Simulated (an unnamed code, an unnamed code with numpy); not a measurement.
# TlBr: photoexcited carriers and the lattice, part 3 of 3

What does a dense electron–hole plasma do to the lattice of TlBr? The cell was relaxed beforehand at this level; its volume lies 11.3 % under that of the starting entry.

unnamed code; DFT LDA, scalar-relativistic, plane waves, PAW.

So far. Step 3 (Ground state, excited electrons 0 e/cell): At this level the gap is 1.49 eV on the k-mesh of the self-consistent run, which can miss the band edges. Step 6 (Phonons, excited electrons 0.04 e/cell): The highest branch reaches 101 cm⁻¹ on this path, at L. No branch goes imaginary on this path. The relaxed cell has a = 6.422 Å (conventional setting).

### Step 9. Self-consistent run, excited carriers

Input file input.yaml:

```yaml
crystal:
  lattice:
    - [0.0, 3.2108040748, 3.2108040748]
    - [3.2108040748, 0.0, 3.2108040748]
    - [3.2108040748, 3.2108040748, 0.0]
  atoms:
    - { symbol: Tl, position: [0.0, 0.0, 0.0] }
    - { symbol: Br, position: [0.5, 0.5, 0.5] }
kpoints:
  mp_grid: { grid: [10, 10, 10] }
hamiltonian:
  xc: lda
scf:
  occupations: { method: fermi_dirac, width: 0.1, conduction_electrons: 0.3 }
  n_extra_bands: 8
output:
  forces: true
  stress: true
  eigenvalues: true
  populations: true
```

Command:

```bash
dft run input.yaml --threads 4 --pin off --max-ram 8192MiB --backend cpu --events-out ev --progress --plain --runs-dir out
```

Numbers of over 12 decimals in the logs are rounded to 6 here.

Log:

```text
[...]
Crystal: 2 atoms, lattice volume = 66.202 Å³
Basis set: ecut = 420 eV, 1291 PW (Γ)
Bands: 19, of which v1, the nominal top of the filled ones, is band 10 counted from 1 (9 counted from 0)
Symmetry: 48 space group operations
[...]
k-points: 47 of 1000
[...]
k-point 1: bands = [... 6 lower, 0.0102, 2.4895, 2.4895, 2.7172, 10.1377, 10.6246, 10.6246, 12.4283, ... 5 higher]
  k-point 2: bands = [... 6 lower, -0.4072, 2.5446, 2.5446, 3.2646, 8.7935, 9.8617, 9.8617, 12.3069, ... 5 higher]
  k-point 46: bands = [... 6 lower, -0.1505, 1.1542, 1.4633, 3.4202, 8.5784, 9.5890, 9.6832, 12.8165, ... 5 higher]
--- Löwdin populations: 2 sites ---
  site symbol       q [e]
     0     Tl     12.9756
     1     Br      6.9906
  spilling = 0.001691 (of n_electrons = 20.000000)
[key lines of the parts left out:]
SCF converged after 8 iterations
Free energy (F): -13841.132930 eV
Fermi energy:    5.645374 (holes 4.102972, electrons 7.187776) eV
P = ⅓ Tr σ = -1.7032 GPa (-17.032 kbar)
```

Run time: 0.95 s. Hardware: 4 threads of Arm Neoverse V2, shared host; peak memory 0.35 GiB.

### Step 10. Phonons, excited electrons 0.3 e/cell

input.yaml, the sections that differ from step 9:

```yaml
output:
  eigenvalues: true
phonons:
  method: fd
  supercell: [2, 2, 2]
  temperatures: { t_max: 1000, t_step: 50 }
  qpath:
    path:
      - [[0.0, 0.0, 0.0], [0.5, 0.0, 0.5], [0.625, 0.25, 0.625]]
      - [[0.375, 0.375, 0.75], [0.0, 0.0, 0.0], [0.5, 0.5, 0.5], [0.5, 0.25, 0.75], [0.5, 0.0, 0.5]]
    npoints: 10
# crystal, kpoints, hamiltonian, scf: as in step 9
```

Log:

```text
[...]
Crystal: 2 atoms, lattice volume = 66.202 Å³
Basis set: ecut = 420 eV, 1291 PW (Γ)
Bands: 19, of which v1, the nominal top of the filled ones, is band 10 counted from 1 (9 counted from 0)
Symmetry: 48 space group operations
k-points: 47 of 1000
[...]
SCF iter   1: F=—  HF=-13841.674506 eV  |F-HF|=—  |Δ(HF+E_count)|=         —  Δρ=3.18e-2  dr2=1.51e0  ethr=3.10e-3  ⟨swp⟩=6.2  Hψ=4782  notcnv=0  defer=21
[...]
k-point 2: bands = [... 6 lower, -9.7555, -9.7555, -5.4417, -5.4417, -5.4315, -5.4315, -5.4315, -5.4239, ... 138 higher]
  k-point 9: bands = [... 6 lower, -9.7503, -9.7479, -5.4367, -5.4367, -5.4357, -5.4357, -5.4307, -5.4237, ... 138 higher]
[...]
ASR residual: 2.301e-4 → 0.000e0 eV/Å²; symmetrization residual: 4.528e-5 eV/Å²
  largest component of a force at the reference: 1.1e-28 eV/Å
  ASR residual per site (eV/Å²): 2.30e-4 6.07e-5
  Γ frequencies (cm⁻¹): 0.00 0.00 0.00 75.32 75.32 75.32
[...]
[key lines of the parts left out:]
SCF converged after 2 iterations
Free energy (F): -110729.063441 eV
Fermi energy:    5.645393 (holes 4.102999, electrons 7.187787) eV
```

The job ended after 58 s (4 threads; peak memory 2.5 GiB).

No LO-TO term. The phonon branches at the labelled points (cm⁻¹):

| point | branch 1 | branch 2 | branch 3 | branch 4 | branch 5 | branch 6 |
| --- | --- | --- | --- | --- | --- | --- |
| Γ | 0 | 0 | 0 | 75 | 75 | 75 |
| X | 21 | 21 | 32 | 74 | 74 | 75 |
| U | 29 | 31 | 37 | 69 | 74 | 76 |
| jump to K | 29 | 31 | 37 | 69 | 74 | 76 |
| Γ | 0 | 0 | 0 | 75 | 75 | 75 |
| L | 35 | 35 | 55 | 60 | 77 | 77 |
| W | 29 | 29 | 42 | 66 | 75 | 75 |
| X | 21 | 21 | 32 | 74 | 74 | 75 |

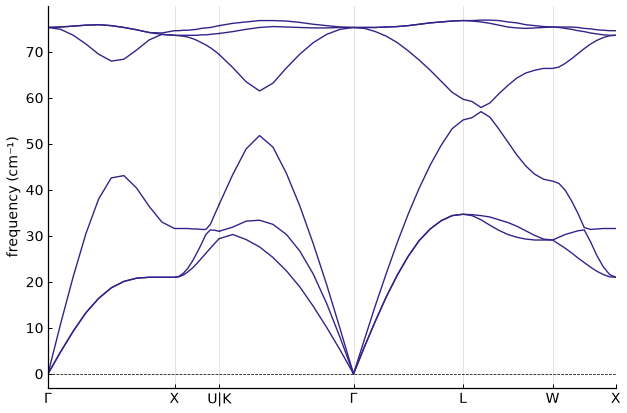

Phonon branches along the path.

The highest branch reaches 76.9 cm⁻¹ on this path, between L and W. No branch goes imaginary on this path.

### Step 11. The series

This step: DFT LDA, scalar-relativistic, plane waves, PAW (unnamed code with numpy post-processing).

At the cell of the ground state; adiabatic phonons, no LO-TO term. Series, by row:

```csv
x electrons a cell held in the conduction bands (e/cell),carriers (cm^-3),pressure change (GPa),gap between the band sets (eV),Fermi level - valence top (eV),largest force component (eV/Å),highest Γ mode (cm⁻¹),lowest optical Γ mode (cm⁻¹),lowest mode off Γ (cm⁻¹)
0,0,-0.001,1.49,-,0,67.5,67.5,14.1
0.04,6.04e20,-0.302,1.506,-,0,70.2,70.2,16.2
0.12,1.81e21,-0.818,1.539,-,0,73.3,73.3,21.7
0.3,4.53e21,-1.695,1.614,-,0,75.3,75.3,21
```

Frequency against x electrons a cell held in the conduction bands:

| x electrons a cell held in the conduction bands (e/cell) | highest Γ mode (cm⁻¹) | lowest optical Γ mode (cm⁻¹) | lowest mode off Γ (cm⁻¹) |
| --- | --- | --- | --- |
| 0.000 | 67.5 | 67.5 | 14.1 |
| 0.040 | 70.2 | 70.2 | 16.2 |
| 0.120 | 73.3 | 73.3 | 21.7 |
| 0.300 | 75.3 | 75.3 | 21 |

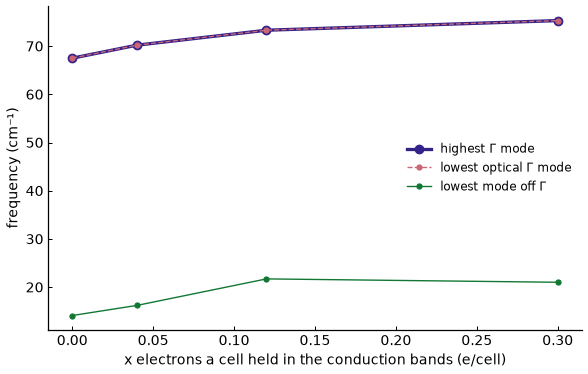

Frequency against x electrons a cell held in the conduction bands.

### Step 12. Outcome

```
x electrons a cell held in the conduction bands (e/cell), first and last : 0 and 0.3
carriers (cm^-3), first and last                                         : 0 and 4.53e21
pressure change (GPa), first and last                                    : -0.001 and -1.695
gap between the band sets (eV), first and last                           : 1.490 and 1.614
highest Γ mode (cm⁻¹), first and last                                    : 67.5 and 75.3
lowest optical Γ mode (cm⁻¹), first and last                             : 67.5 and 75.3
lowest mode off Γ (cm⁻¹), first and last                                 : 14.1 and 21
```

With 0.3 excited electrons a cell the highest zone-centre frequency rises by 11.6 %. The highest zone-centre frequency goes from 68 to 75 cm⁻¹ at the last point. The lowest frequency off the zone centre on the q-mesh goes from 14 to 21 cm⁻¹ at the last point. At the last point the carriers lower the mean pressure on the clamped cell by 1.7 GPa. Frequencies are ranked by size, not followed by pattern, so where modes cross a single mode can soften far more than these figures show. The ions stay at their ground-state places. The gap column is the Kohn–Sham value and leaves out the change in screened exchange among the carriers. Electrons and holes keep separate Fermi levels, as after a light pulse and before recombination. Spin–orbit coupling is left out, which can shift and split bands of the heavier elements.

[Launcher and loader lines and one remark on files are left out of these logs.]

[Logs are printed without paths, hosts, clocks, repeated set-up lines and the standing remarks that a program may print on its own settings, such as how far it seeks lower states.]

[Hosts, paths, dates, database ids (printed as entryN), source tags and the programs' standing remarks are cut or masked in the printed files.]
